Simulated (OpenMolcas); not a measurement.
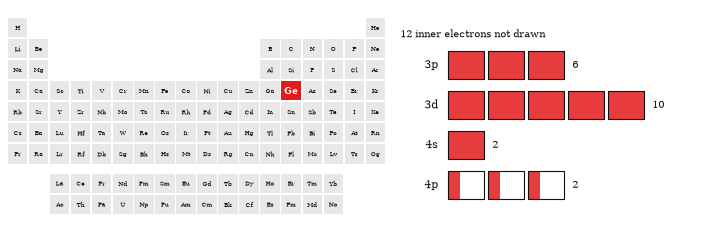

**Figure 1.** Left, the place of germanium in the periodic table; right, the outer shells of the leading configuration of the lowest level: a box for each of the 2l + 1 orbitals, shaded by the share of the shell that is filled, with the electron count at the right.

**Run report: Ge, multiconfigurational calculation**

System: Ge.
Method: state-averaged SS-RASPT2, IPEA shift 0.5, imaginary shift 0.1 hartree, closed shells 3d 4s correlated, active space 2 electrons in the shells 4p 4d 5s; RAS3 4d 5s with at most 1 electron, basis ANO-RCC, DKH2 scalar Hamiltonian, spin-orbit coupling by RASSI with atomic mean-field integrals (OpenMolcas).

## Input file
```
&GATEWAY
Coord
1

Ge 0.0 0.0 0.0
Basis=ANO-RCC
Group=XYZ
NoMove
AngMom=0.0 0.0 0.0
AMFI
&SEWARD
&RASSCF
FileOrb=start.orb
Symmetry=1
Spin=3
nActEl=2 0 1
Inactive=9 6
Ras2=0 3
Ras3=6 0
CIRoot=3 3 1
SDav=3
CIMx=300
Iter=120 100
PrWF=0.3
OrbListing=Nothing
MaxOrb=0
Thrs=2.0e-7 1.0e-1 5.0e-4
Atom
>>> COPY $Project.JobIph JOB001
&RASSCF
FileOrb=start.orb
Symmetry=1
Spin=1
nActEl=2 0 1
Inactive=9 6
Ras2=0 3
Ras3=6 0
CIRoot=6 6 1
SDav=6
CIMx=300
Iter=120 100
PrWF=0.3
OrbListing=Nothing
MaxOrb=0
Thrs=2.0e-7 1.0e-1 5.0e-4
Atom
>>> COPY $Project.JobIph JOB002
&RASSCF
FileOrb=start.orb
Symmetry=2
Spin=3
nActEl=2 0 1
Inactive=9 6
Ras2=0 3
Ras3=6 0
CIRoot=18 18 1
SDav=18
CIMx=300
Iter=120 100
PrWF=0.3
OrbListing=Nothing
MaxOrb=0
Thrs=2.0e-7 1.0e-1 5.0e-4
Atom
>>> COPY $Project.JobIph JOB003
&RASSCF
FileOrb=start.orb
Symmetry=2
Spin=1
nActEl=2 0 1
Inactive=9 6
Ras2=0 3
Ras3=6 0
CIRoot=8 8 1
SDav=18
CIMx=300
Iter=120 100
PrWF=0.3
OrbListing=Nothing
MaxOrb=0
Thrs=2.0e-7 1.0e-1 5.0e-4
Atom
>>> COPY $Project.JobIph JOB004
&RASSI
NrOfJobIphs=4 3 6 18 8
1 2 3
1 2 3 4 5 6
1 2 3 4 5 6 7 8 9 10 11 12 13 14 15 16 17 18
1 2 3 4 5 6 7 8
IphNames
JOB001
JOB002
JOB003
JOB004
EJob
SpinOrbit
DIPRint=1.0
SOCoupling=1000.0
Subsets=2
MEES
Property=10
'ANGMOM' 1 'ANGMOM' 2 'ANGMOM' 3 'MLTPL  1' 1 'MLTPL  1' 2 'MLTPL  1' 3
'AMFI' 1 'AMFI' 2 'AMFI' 3 'MLTPL  2' 6
SOProperty=3
'ANGMOM' 1 'ANGMOM' 2 'ANGMOM' 3
>>> COPY JOB001 $Project.JobIph
&CASPT2
Multistate=3 1 2 3
Frozen=3 6
IPEA=0.5
Imaginary=0.1
MaxIter=60
WThr=0.0 0.3 0.05
PrWF=0.5
NoMix
>>> COPY JOB002 $Project.JobIph
&CASPT2
Multistate=6 1 2 3 4 5 6
Frozen=3 6
IPEA=0.5
Imaginary=0.1
MaxIter=60
WThr=0.0 0.3 0.05
PrWF=0.5
NoMix
>>> COPY JOB003 $Project.JobIph
&CASPT2
Multistate=18 1 2 3 4 5 6 7 8 9 10 11 12 13 14 15 16 17 18
Frozen=3 6
IPEA=0.5
Imaginary=0.1
MaxIter=60
WThr=0.0 0.3 0.05
PrWF=0.5
NoMix
>>> COPY JOB004 $Project.JobIph
&CASPT2
Multistate=8 1 2 3 4 5 6 7 8
Frozen=3 6
IPEA=0.5
Imaginary=0.1
MaxIter=60
WThr=0.0 0.3 0.05
PrWF=0.5
NoMix
```

The file start.orb holds starting orbitals from an earlier step. A driver script formed the levels outside the program, from RASSI's spin-orbit matrix and the CASPT2 energies (for multi-state variants, the effective Hamiltonian), averaged over the components of each term or state. The log and the time are those of the CASPT2 step.

Launched with:
```bash
OMP_NUM_THREADS=1 MOLCAS_MEM=1689 MOLCAS_PROJECT=a pymolcas a.inp > a.log  # once for each step of the input, in one work folder
```

## Log (extracts)
```
--- CASPT2 ---
Orbital specifications:
      -----------------------

      Symmetry species                           1   2
                                                ag  au
      Frozen orbitals                            3   6
      Inactive orbitals                          6   0
      Active orbitals                            6   3
      Secondary orbitals                        53  53
      Deleted orbitals                           0   0
      Number of basis functions                 68  62
Type of calculation                        MS-CASPT2
      Fock operator                              state-specific
      IPEA shift                                 0.50
      Real shift                                 0.00
      Imaginary shift                            0.10
      The input orbitals will be transformed to quasi-canonical
Reference energy:       -2096.9934590377
      E2 (Non-variational):      -0.5244796496
      Shift correction:          -0.0001651349
      E2 (Variational):          -0.5246447846
      Total energy:           -2097.5181038222
      Residual norm:              0.0000004191
      Reference weight:           0.93790
      Contributions to the CASPT2 correlation energy
      Active & Virtual Only:         -0.0024187299
      One Inactive Excited:          -0.0556220289
      Two Inactive Excited:          -0.4664388908
Reference energy:       -2096.9934590377
      E2 (Non-variational):      -0.5244796496
      Shift correction:          -0.0001651349
      E2 (Variational):          -0.5246447846
      Total energy:           -2097.5181038222
      Residual norm:              0.0000004191
      Reference weight:           0.93790
      Contributions to the CASPT2 correlation energy
      Active & Virtual Only:         -0.0024187299
      One Inactive Excited:          -0.0556220289
      Two Inactive Excited:          -0.4664388908
::    CASPT2 Root  1     Total energy:  -2097.51810382
::    CASPT2 Root  2     Total energy:  -2097.51810382
::    CASPT2 Root  3     Total energy:  -2097.51810382
::    MS-CASPT2 Root  1     Total energy:  -2097.51810382
::    MS-CASPT2 Root  2     Total energy:  -2097.51810382
::    MS-CASPT2 Root  3     Total energy:  -2097.51810382
--- CASPT2 ---
Orbital specifications:
      -----------------------

      Symmetry species                           1   2
                                                ag  au
      Frozen orbitals                            3   6
      Inactive orbitals                          6   0
      Active orbitals                            6   3
      Secondary orbitals                        53  53
      Deleted orbitals                           0   0
      Number of basis functions                 68  62
Type of calculation                        MS-CASPT2
      Fock operator                              state-specific
      IPEA shift                                 0.50
      Real shift                                 0.00
      Imaginary shift                            0.10
      The input orbitals will be transformed to quasi-canonical
Reference energy:       -2096.9550173567
      E2 (Non-variational):      -0.5353145126
      Shift correction:          -0.0002528787
      E2 (Variational):          -0.5355673914
      Total energy:           -2097.4905847480
      Residual norm:              0.0000004418
      Reference weight:           0.92888
      Contributions to the CASPT2 correlation energy
      Active & Virtual Only:         -0.0105997040
      One Inactive Excited:          -0.0578091061
      Two Inactive Excited:          -0.4669057025
Reference energy:       -2096.9550173567
      E2 (Non-variational):      -0.5358300055
      Shift correction:          -0.0002573964
      E2 (Variational):          -0.5360874019
      Total energy:           -2097.4911047585
      Residual norm:              0.0000003680
      Reference weight:           0.92841
      Contributions to the CASPT2 correlation energy
      Active & Virtual Only:         -0.0105910602
      One Inactive Excited:          -0.0576903808
      Two Inactive Excited:          -0.4675485645
::    CASPT2 Root  1     Total energy:  -2097.49058475
::    CASPT2 Root  2     Total energy:  -2097.49110476
::    CASPT2 Root  3     Total energy:  -2097.49110303
::    CASPT2 Root  4     Total energy:  -2097.49110545
::    CASPT2 Root  5     Total energy:  -2097.49110580
::    CASPT2 Root  6     Total energy:  -2097.43808463
::    MS-CASPT2 Root  1     Total energy:  -2097.49113233
::    MS-CASPT2 Root  2     Total energy:  -2097.49110581
::    MS-CASPT2 Root  3     Total energy:  -2097.49110376
::    MS-CASPT2 Root  4     Total energy:  -2097.49107883
::    MS-CASPT2 Root  5     Total energy:  -2097.49066522
::    MS-CASPT2 Root  6     Total energy:  -2097.43800248
--- CASPT2 ---
Orbital specifications:
      -----------------------

      Symmetry species                           1   2
                                                ag  au
      Frozen orbitals                            3   6
      Inactive orbitals                          6   0
      Active orbitals                            6   3
      Secondary orbitals                        53  53
      Deleted orbitals                           0   0
      Number of basis functions                 68  62
Type of calculation                        MS-CASPT2
      Fock operator                              state-specific
      IPEA shift                                 0.50
      Real shift                                 0.00
      Imaginary shift                            0.10
      The input orbitals will be transformed to quasi-canonical
Reference energy:       -2096.8236958279
      E2 (Non-variational):      -0.5217350704
      Shift correction:          -0.0002996846
      E2 (Variational):          -0.5220347550
      Total energy:           -2097.3457305829
      Residual norm:              0.0000000897
      Reference weight:           0.93348
      Contributions to the CASPT2 correlation energy
      Active & Virtual Only:         -0.0032687788
      One Inactive Excited:          -0.0403728358
      Two Inactive Excited:          -0.4780934559
Reference energy:       -2096.8236958278
      E2 (Non-variational):      -0.5217352434
      Shift correction:          -0.0002996897
      E2 (Variational):          -0.5220349332
      Total energy:           -2097.3457307610
      Residual norm:              0.0000000900
      Reference weight:           0.93348
      Contributions to the CASPT2 correlation energy
      Active & Virtual Only:         -0.0032687902
      One Inactive Excited:          -0.0403729927
      Two Inactive Excited:          -0.4780934605
::    CASPT2 Root  1     Total energy:  -2097.34573058
::    CASPT2 Root  2     Total energy:  -2097.34573076
::    CASPT2 Root  3     Total energy:  -2097.34573072
::    CASPT2 Root  4     Total energy:  -2097.26579184
::    CASPT2 Root  5     Total energy:  -2097.26610733
::    CASPT2 Root  6     Total energy:  -2097.26597497
::    CASPT2 Root  7     Total energy:  -2097.26585182
::    CASPT2 Root  8     Total energy:  -2097.26615985
::    CASPT2 Root  9     Total energy:  -2097.26599104
::    CASPT2 Root 10     Total energy:  -2097.26597374
::    CASPT2 Root 11     Total energy:  -2097.25046839
::    CASPT2 Root 12     Total energy:  -2097.25043608
::    CASPT2 Root 13     Total energy:  -2097.25046314
::    CASPT2 Root 14     Total energy:  -2097.25040891
::    CASPT2 Root 15     Total energy:  -2097.25046819
::    CASPT2 Root 16     Total energy:  -2097.24424501
::    CASPT2 Root 17     Total energy:  -2097.24442129
::    CASPT2 Root 18     Total energy:  -2097.24442127
::    MS-CASPT2 Root  1     Total energy:  -2097.34573324
::    MS-CASPT2 Root  2     Total energy:  -2097.34573323
::    MS-CASPT2 Root  3     Total energy:  -2097.34573312
::    MS-CASPT2 Root  4     Total energy:  -2097.26634517
::    MS-CASPT2 Root  5     Total energy:  -2097.26623569
::    MS-CASPT2 Root  6     Total energy:  -2097.26617486
::    MS-CASPT2 Root  7     Total energy:  -2097.26601532
::    MS-CASPT2 Root  8     Total energy:  -2097.26588047
::    MS-CASPT2 Root  9     Total energy:  -2097.26582827
::    MS-CASPT2 Root 10     Total energy:  -2097.26561143
::    MS-CASPT2 Root 11     Total energy:  -2097.25047652
::    MS-CASPT2 Root 12     Total energy:  -2097.25043969
--- CASPT2 ---
Orbital specifications:
      -----------------------

      Symmetry species                           1   2
                                                ag  au
      Frozen orbitals                            3   6
      Inactive orbitals                          6   0
      Active orbitals                            6   3
      Secondary orbitals                        53  53
      Deleted orbitals                           0   0
      Number of basis functions                 68  62
Type of calculation                        MS-CASPT2
      Fock operator                              state-specific
      IPEA shift                                 0.50
      Real shift                                 0.00
      Imaginary shift                            0.10
      The input orbitals will be transformed to quasi-canonical
Reference energy:       -2096.8158592972
      E2 (Non-variational):      -0.5245475372
      Shift correction:          -0.0003816317
      E2 (Variational):          -0.5249291689
      Total energy:           -2097.3407884661
      Residual norm:              0.0000001325
      Reference weight:           0.92968
      Contributions to the CASPT2 correlation energy
      Active & Virtual Only:         -0.0052716443
      One Inactive Excited:          -0.0408777013
      Two Inactive Excited:          -0.4783981915
Reference energy:       -2096.8158592972
      E2 (Non-variational):      -0.5245475699
      Shift correction:          -0.0003816330
      E2 (Variational):          -0.5249292029
      Total energy:           -2097.3407885001
      Residual norm:              0.0000001325
      Reference weight:           0.92968
      Contributions to the CASPT2 correlation energy
      Active & Virtual Only:         -0.0052716542
      One Inactive Excited:          -0.0408777240
      Two Inactive Excited:          -0.4783981917
::    CASPT2 Root  1     Total energy:  -2097.34078847
::    CASPT2 Root  2     Total energy:  -2097.34078850
::    CASPT2 Root  3     Total energy:  -2097.34078851
::    CASPT2 Root  4     Total energy:  -2097.27539949
::    CASPT2 Root  5     Total energy:  -2097.27539917
::    CASPT2 Root  6     Total energy:  -2097.27539954
::    CASPT2 Root  7     Total energy:  -2097.27539936
::    CASPT2 Root  8     Total energy:  -2097.27536572
::    MS-CASPT2 Root  1     Total energy:  -2097.34078851
::    MS-CASPT2 Root  2     Total energy:  -2097.34078850
::    MS-CASPT2 Root  3     Total energy:  -2097.34078847
::    MS-CASPT2 Root  4     Total energy:  -2097.27540618
::    MS-CASPT2 Root  5     Total energy:  -2097.27540038
::    MS-CASPT2 Root  6     Total energy:  -2097.27539953
::    MS-CASPT2 Root  7     Total energy:  -2097.27539674
::    MS-CASPT2 Root  8     Total energy:  -2097.27536044
```

## Spin-orbit levels, grouped by J and assigned

| Configuration | Level | E (cm⁻¹) | LS purity (%) | Landé g |
| --- | --- | --- | --- | --- |
| 4p² | ³P₀ | 0 | 100 | – |
| 4p² | ³P₁ | 478 | 100 | 1.501 |
| 4p² | ³P₂ | 1,237 | 99 | 1.496 |
| 4p² | ¹D₂ | 6,892 | 99 | 1.005 |
| 4p² | ¹S₀ | 18,520 | 100 | – |
| 4p 5s | ³P°₀ | 37,770 | 100 | – |
| 4p 5s | ³P°₁ | 38,000 | 88 | 1.441 |
| 4p 5s | ³P°₂ | 39,190 | 100 | 1.501 |
| 4p 5s | ¹P°₁ | 40,050 | 88 | 1.060 |
| 4p 4d | ¹D°₂ | 53,980 | 92 | 0.976 |

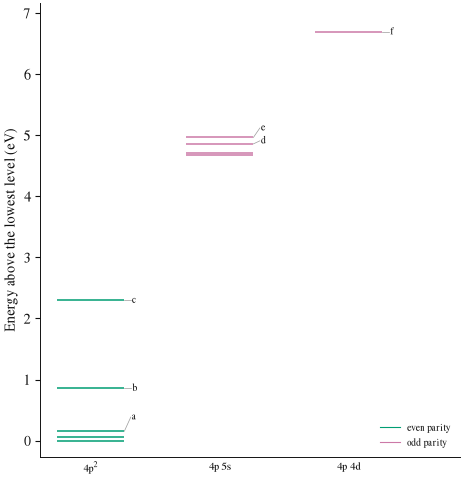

**Figure 2.** The lowest computed levels of neutral germanium, 6 of them lettered. a: 4p² ³P₂ at 0.153 eV; b: 4p² ¹D₂ at 0.855 eV; c: 4p² ¹S₀ at 2.30 eV; d: 4p 5s ³P°₂ at 4.86 eV; e: 4p 5s ¹P°₁ at 4.97 eV; f: 4p 4d ¹D°₂ at 6.69 eV.

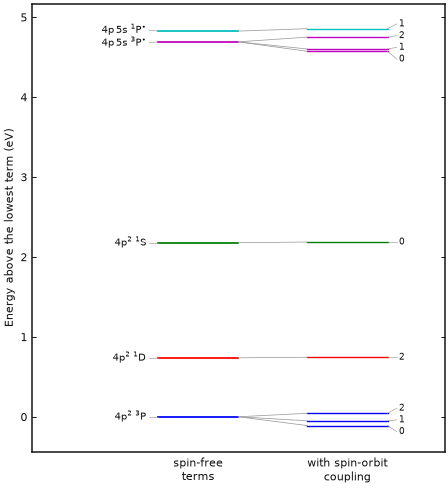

**Figure 3.** Terms of Ge I (neutral germanium) without and with spin-orbit coupling; numbers at the right are J. 4p² ³P (at 0) splits over 0.153 eV into J = 0, 1, 2 from the bottom up (normal); 4p² ¹D (at 0.738 eV) gives the one level J = 2; 4p² ¹S (at 2.18 eV) gives the one level J = 0; 4p 5s ³P° (at 4.69 eV) splits over 0.177 eV into J = 0, 1, 2 from the bottom up (normal); 4p 5s ¹P° (at 4.82 eV) gives the one level J = 1. The ground level lies 0.110 eV below the lowest term.

## Summary

| quantity | value |
| --- | --- |
| outcome | converged |
| lowest level | 4p² ³P₀ |
| first excited level | 4p² ³P₁, 478 cm⁻¹ (measured: 557) |
| energy of the lowest spin-free term | −2097.51810 hartree |
| energy of the lowest spin-orbit level | −2097.52214 hartree |
| CASPT2 correlation energy | −0.5246 hartree |
| largest spread among components of a term | 114.4 cm⁻¹ |
| lowest reference weight | 0.925 |
| hardware | 1 CPU thread, shared host |
| wall time | 61 s |

## Remarks

The components of ¹D, which symmetry makes degenerate, are split by 114 cm⁻¹ in CASPT2, and those of 1 more by over 50 cm⁻¹. This is an artefact; the levels of such states rest on averages and are uncertain by about as much. The run is of multi-state type; this report uses its single-state energies. Caveats: closed s shell leaves the highest p terms too high; only configurations of the active space are included.
